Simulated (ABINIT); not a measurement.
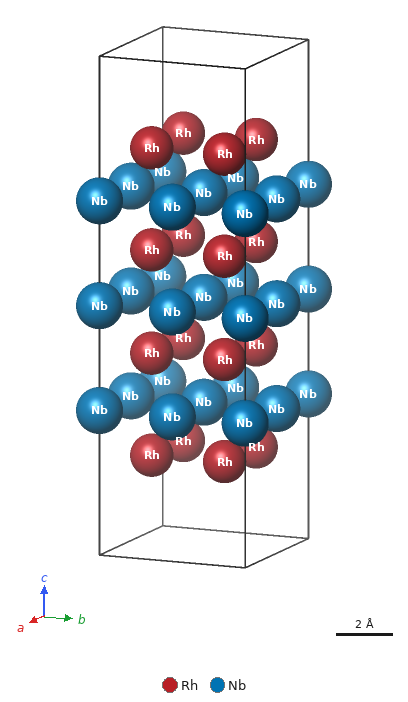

Figure 1. The structure as given in the input (spheres-only view of the 2 × 2 repeat of the cell, with the vacuum cut short, seen slightly off an axis). An atom can appear more than once, as a periodic image.

**Run report: Nb₃Rh₄, workfunction calculation (part 1 of 3)**

Nb₃Rh₄ (slab, 7 atoms in the cell), computed with Kohn-Sham DFT of a periodic cell, PBE, JTH PAW PBE v2.0, no spin polarisation (ABINIT 10.8.3).

The structure derives from an entry of the Crystallography Open Database.

Input:
```
pp_dirpath "./"
pseudos "Rh.GGA_PBE-JTH.xml, Nb.GGA_PBE-JTH.xml"

acell 2.842 2.842 26.427 Angstrom
rprim
     1.0000000000     0.0000000000     0.0000000000
     0.0000000000     1.0000000000     0.0000000000
     0.0000000000     0.0000000000     1.0000000000
ntypat 2
znucl 45 41
natom 7
typat 1 2 1 2 1 2 1
xred
     0.5000000000     0.5000000000     0.2874653400
     0.0000000000     0.0000000000     0.3550404600
     0.5000000000     0.5000000000     0.4285819700
     0.0000000000     0.0000000000     0.5000000000
     0.5000000000     0.5000000000     0.5714180300
     0.0000000000     0.0000000000     0.6449595400
     0.5000000000     0.5000000000     0.7125346600
chkprim 0
chksymtnons 0
tolsym 1.0e-6

ecut 435.382180 eV
pawecutdg 32.0
pawxcdev 0

kptopt 1
ngkpt 9 9 1
nshiftk 1
shiftk 0.0 0.0 0.0

ixc 11

nband 65
occopt 3
tsmear 0.00183747

nstep 120
tolvrs 1.0e-9

iomode 3
prtwf 0
prteig 0
prtebands 0
enunit 1
prtvol 2
prtden 1
prtvha 1
prtvclmb 1
prtpot 1
```

Command:
```bash
mpirun --bind-to none -np 4 abinit run.abi > log 2>&1
```

The program's output:
```
.Version 10.8.3 of ABINIT
 Symmetries : space group P4/m m m (#123); Bravais tP (primitive tetrag.)
================================================================================
 Values of the parameters that define the memory need of the present run
     intxc =       0    ionmov =       0      iscf =      17    lmnmax =      18
     lnmax =       6     mgfft =     180  mpssoang =       3    mqgrid =   12718
     natom =       7  nloc_mem =       2    nspden =       1   nspinor =       1
    nsppol =       1      nsym =      16    n1xccc =       1    ntypat =       2
    occopt =       3   xclevel =       2
       mpw =        4436          nfft =       72000          nkpt =          15
Pmy_natom=         2
 PAW method is used; the additional fine FFT grid is defined by:
   mgfftf=       256    nfftf =    230400
================================================================================
================================================================================

--------------------------------------------------------------------------------
------------- Echo of variables that govern the present computation ------------
--------------------------------------------------------------------------------
 -outvars: echo values of preprocessed input variables --------
            acell      5.3706016498E+00  5.3706016498E+00  4.9939792329E+01 Bohr
              amu      1.02905500E+02  9.29063800E+01
          chkprim           0
      chksymtnons           0
             ecut      1.60000000E+01 Hartree
           enunit           1
              ixc          11
         kptrlatt        9    0    0      0    9    0      0    0    1
          kptrlen      4.83354148E+01
            natom           7
            nband          65
            ngfft          20      20     180
          ngfftdg          30      30     256
             nkpt          15
            nstep         120
             nsym          16
           ntypat           2
           occopt           3
        pawecutdg      3.20000000E+01 Hartree
         pawxcdev           0
        prtebands           0
           prteig           0
           prtpot           1
         prtvclmb           1
           prtvha           1
           prtvol           2
            prtwf           0
          spgroup         123
           tolsym      1.00000000E-06
           tolvrs      1.00000000E-09
           tsmear      1.83747000E-03 Hartree
            typat      1  2  1  2  1  2  1
           useylm           1
           xangst      1.4210000000E+00  1.4210000000E+00  7.5968465402E+00
                       0.0000000000E+00  0.0000000000E+00  9.3826542364E+00
                       1.4210000000E+00  1.4210000000E+00  1.1326135721E+01
                       0.0000000000E+00  0.0000000000E+00  1.3213500000E+01
                       1.4210000000E+00  1.4210000000E+00  1.5100864279E+01
                       0.0000000000E+00  0.0000000000E+00  1.7044345764E+01
                       1.4210000000E+00  1.4210000000E+00  1.8830153460E+01
            xcart      2.6853008249E+00  2.6853008249E+00  1.4355959381E+01
                       0.0000000000E+00  0.0000000000E+00  1.7730646841E+01
                       2.6853008249E+00  2.6853008249E+00  2.1403294578E+01
                       0.0000000000E+00  0.0000000000E+00  2.4969896165E+01
                       2.6853008249E+00  2.6853008249E+00  2.8536497751E+01
                       0.0000000000E+00  0.0000000000E+00  3.2209145488E+01
                       2.6853008249E+00  2.6853008249E+00  3.5583832948E+01
             xred      5.0000000000E-01  5.0000000000E-01  2.8746534000E-01
                       0.0000000000E+00  0.0000000000E+00  3.5504046000E-01
                       5.0000000000E-01  5.0000000000E-01  4.2858197000E-01
                       0.0000000000E+00  0.0000000000E+00  5.0000000000E-01
                       5.0000000000E-01  5.0000000000E-01  5.7141803000E-01
                       0.0000000000E+00  0.0000000000E+00  6.4495954000E-01
                       5.0000000000E-01  5.0000000000E-01  7.1253466000E-01
            znucl       45.00000   41.00000

================================================================================

 chkinp: Checking input parameters for consistency.

================================================================================
== DATASET  1 ==================================================================

--- !DatasetInfo
iteration_state: {dtset: 1, }
dimensions: {natom: 7, nkpt: 15, mband: 65, nsppol: 1, nspinor: 1, nspden: 1, mpw: 4436, }
cutoff_energies: {ecut:  16.0, pawecutdg:  32.0, }
electrons: {nelect:   1.07000000E+02, charge:   0.00000000E+00, occopt:   3.00000000E+00, tsmear:   1.83747000E-03, }
meta: {optdriver: 0, ionmov: 0, optcell: 0, iscf: 17, paral_kgb: 0, }
...

 Exchange-correlation functional for the present dataset will be:
  GGA: Perdew-Burke-Ernzerhof functional - ixc=11
  J.P.Perdew, K.Burke, M.Ernzerhof, PRL 77, 3865 (1996)

 Real(R)+Recip(G) space primitive vectors, cartesian coordinates (Bohr,Bohr^-1):
 R(1)=  5.3706016  0.0000000  0.0000000  G(1)=  0.1861989  0.0000000  0.0000000
 R(2)=  0.0000000  5.3706016  0.0000000  G(2)=  0.0000000  0.1861989  0.0000000
 R(3)=  0.0000000  0.0000000 49.9397923  G(3)=  0.0000000  0.0000000  0.0200241
 Unit cell volume ucvol=  1.4404315E+03 bohr^3
 Angles (23,13,12)=  9.00000000E+01  9.00000000E+01  9.00000000E+01 degrees

 Coarse grid specifications (used for wave-functions):

 getcut: wavevector=  0.0000  0.0000  0.0000  ngfft=  20  20 180
         ecut(hartree)=     16.000   => boxcut(ratio)=   2.00171

 Fine grid specifications (used for densities):

 getcut: wavevector=  0.0000  0.0000  0.0000  ngfft=  30  30 256
         ecut(hartree)=     32.000   => boxcut(ratio)=   2.01304

--- Pseudopotential description ------------------------------------------------
- pspini: atom type   1  psp file is ./Rh.GGA_PBE-JTH.xml
 Pseudopotential format is: paw10
 basis_size (lnmax)=  6 (lmn_size= 18), orbitals=   0   0   1   1   2   2
 Spheres core radius: rc_sph= 2.21251062
 Shapefunction is SIN type: shapef(r)=[sin(pi*r/rshp)/(pi*r/rshp)]**2
 Radius for shape functions =  2.00372819
 Compensation charge density is not taken into account in XC energy/potential

- pspini: atom type   2  psp file is ./Nb.GGA_PBE-JTH.xml
 Pseudopotential format is: paw10
 basis_size (lnmax)=  6 (lmn_size= 18), orbitals=   0   0   1   1   2   2
 Spheres core radius: rc_sph= 2.22094190
 Shapefunction is BESSEL type: shapef(r,l)=aa(1,l)*jl(q(1,l)*r)+aa(2,l)*jl(q(2,l)*r)
 Radius for shape functions =  1.90969629
 Compensation charge density is not taken into account in XC energy/potential

   1.44507641E+04                                ecore*ucvol(ha*bohr**3)
--------------------------------------------------------------------------------

================================================================================

--- !BeginCycle
iteration_state: {dtset: 1, }
solver: {iscf: 17, nstep: 120, nline: 4, wfoptalg: 10, }
tolerances: {tolvrs: 1.00E-09, }
...

     iter   Etot(hartree)      deltaE(h)  residm     nres2
 ETOT  1  -612.51443593992    -6.125E+02 3.214E+00 6.716E+01
 ETOT  2  -619.36670717184    -6.852E+00 2.983E-02 2.113E+02
 ETOT  3  -618.33042853048     1.036E+00 1.047E-01 1.101E+01
 ETOT  4  -618.32524007128     5.188E-03 4.315E-02 3.436E+00
 ETOT  5  -618.33618834344    -1.095E-02 8.881E-03 7.735E+00
 ETOT  6  -618.32844084031     7.748E-03 7.001E-03 4.510E+00
 ETOT  7  -618.31257039073     1.587E-02 2.147E-03 7.662E-01
 ETOT  8  -618.31025440807     2.316E-03 1.675E-03 2.351E-01
 ETOT  9  -618.30901225180     1.242E-03 2.550E-03 6.794E-02
 ETOT 10  -618.30767449113     1.338E-03 6.799E-04 1.455E-02
 ETOT 11  -618.30718596339     4.885E-04 5.112E-04 1.102E-02
 ETOT 12  -618.30665159454     5.344E-04 3.910E-04 7.036E-03
 ETOT 13  -618.30608556746     5.660E-04 3.169E-04 4.600E-03
 ETOT 14  -618.30567321156     4.124E-04 2.423E-04 3.201E-03
 ETOT 15  -618.30537040377     3.028E-04 2.494E-04 2.355E-03
 ETOT 16  -618.30511632553     2.541E-04 2.265E-04 1.898E-03
 ETOT 17  -618.30482966402     2.867E-04 2.359E-04 1.520E-03
 ETOT 18  -618.30468272570     1.469E-04 2.151E-04 1.360E-03
 ETOT 19  -618.30456143012     1.213E-04 2.210E-04 1.204E-03
 ETOT 20  -618.30446515819     9.627E-05 1.987E-04 1.102E-03
 ETOT 21  -618.30432327766     1.419E-04 2.000E-04 9.443E-04
 ETOT 22  -618.30422192888     1.013E-04 1.766E-04 8.258E-04
 ETOT 23  -618.30404520213     1.767E-04 1.742E-04 6.098E-04
 ETOT 24  -618.30376059036     2.846E-04 1.542E-04 1.935E-04
 ETOT 25  -618.30371982318     4.077E-05 1.475E-04 1.038E-04
 ETOT 26  -618.30369186688     2.796E-05 1.289E-04 5.305E-05
 ETOT 27  -618.30367347747     1.839E-05 1.219E-04 1.718E-05
 ETOT 28  -618.30368304098    -9.564E-06 1.051E-04 1.962E-06
 ETOT 29  -618.30367709711     5.944E-06 9.792E-05 4.027E-06
 ETOT 30  -618.30368304611    -5.949E-06 8.324E-05 1.752E-06
 ETOT 31  -618.30368639132    -3.345E-06 1.008E-04 1.123E-06
 ETOT 32  -618.30368405329     2.338E-06 6.482E-05 1.058E-06
 ETOT 33  -618.30368580882    -1.756E-06 1.005E-04 7.992E-07
 ETOT 34  -618.30368550524     3.036E-07 6.303E-05 7.596E-07
 ETOT 35  -618.30368376824     1.737E-06 9.859E-05 1.119E-06
 ETOT 36  -618.30368311862     6.496E-07 6.070E-05 1.418E-06
 ETOT 37  -618.30368340080    -2.822E-07 9.446E-05 1.407E-06
 ETOT 38  -618.30368475430    -1.353E-06 5.727E-05 1.019E-06
 ETOT 39  -618.30368540891    -6.546E-07 8.890E-05 8.425E-07
 ETOT 40  -618.30368665162    -1.243E-06 5.297E-05 5.665E-07
 ETOT 41  -618.30368933883    -2.687E-06 8.204E-05 2.172E-07
 ETOT 42  -618.30369158750    -2.249E-06 4.799E-05 1.883E-08
 ETOT 43  -618.30369175947    -1.720E-07 7.405E-05 8.696E-09
 ETOT 44  -618.30369181637    -5.690E-08 4.273E-05 3.598E-09
 ETOT 45  -618.30369184977    -3.340E-08 6.582E-05 6.345E-10

 At SCF step   45       nres2   =  6.35E-10 < tolvrs=  1.00E-09 =>converged.

 Cartesian components of stress tensor (hartree/bohr^3)
  sigma(1 1)= -4.60697439E-05  sigma(3 2)=  0.00000000E+00
  sigma(2 2)= -4.60697439E-05  sigma(3 1)=  0.00000000E+00
  sigma(3 3)= -6.82262454E-05  sigma(2 1)=  0.00000000E+00

--- !ResultsGS
iteration_state: {dtset: 1, }
comment   : Summary of ground state results
lattice_vectors:
- [  5.3706016,   0.0000000,   0.0000000, ]
- [  0.0000000,   5.3706016,   0.0000000, ]
- [  0.0000000,   0.0000000,  49.9397923, ]
lattice_lengths: [   5.37060,    5.37060,   49.93979, ]
lattice_angles: [ 90.000,  90.000,  90.000, ] # degrees, (23, 13, 12)
lattice_volume:   1.4404315E+03
convergence: {deltae: -3.340E-08, res2:  6.345E-10, residm:  6.582E-05, diffor: null, }
etotal    :  -6.18303692E+02
entropy   :   0.00000000E+00
fermie    :   2.08266442E-01
cartesian_stress_tensor: # hartree/bohr^3
- [ -4.60697439E-05,   0.00000000E+00,   0.00000000E+00, ]
- [  0.00000000E+00,  -4.60697439E-05,   0.00000000E+00, ]
- [  0.00000000E+00,   0.00000000E+00,  -6.82262454E-05, ]
pressure_GPa:   1.5727E+00
xred      :
- [  5.0000E-01,   5.0000E-01,   2.8747E-01, Rh]
- [  0.0000E+00,   0.0000E+00,   3.5504E-01, Nb]
- [  5.0000E-01,   5.0000E-01,   4.2858E-01, Rh]
- [  0.0000E+00,   0.0000E+00,   5.0000E-01, Nb]
- [  5.0000E-01,   5.0000E-01,   5.7142E-01, Rh]
- [  0.0000E+00,   0.0000E+00,   6.4496E-01, Nb]
- [  5.0000E-01,   5.0000E-01,   7.1253E-01, Rh]
cartesian_forces: # hartree/bohr
- [ -0.00000000E+00,  -0.00000000E+00,  -3.24968936E-03, ]
- [ -3.76025639E-29,  -3.87776440E-29,  -2.45110824E-03, ]
- [ -0.00000000E+00,  -0.00000000E+00,  -9.99919126E-04, ]
- [ -0.00000000E+00,  -0.00000000E+00,  -0.00000000E+00, ]
- [ -0.00000000E+00,  -0.00000000E+00,   9.99919126E-04, ]
- [  3.76025639E-29,   3.87776440E-29,   2.45110824E-03, ]
- [ -0.00000000E+00,  -0.00000000E+00,   3.24968936E-03, ]
force_length_stats: {min:   0.00000000E+00, max:   3.24968936E-03, mean:   1.91449049E-03, }
...

 Integrated electronic density in atomic spheres:
 ------------------------------------------------
 Atom  Sphere_radius  Integrated_density
    1        2.21251         14.92847802
    2        2.22094         10.16282687
    3        2.21251         14.95354001
    4        2.22094         10.16221776
    5        2.21251         14.95354001
    6        2.22094         10.16282687
    7        2.21251         14.92847802

================================================================================

 ----iterations are completed or convergence reached----
```

Timing: the ABINIT run behind this took 3.5 min on 4 MPI ranks of Arm Neoverse V2. The host was shared with other jobs.
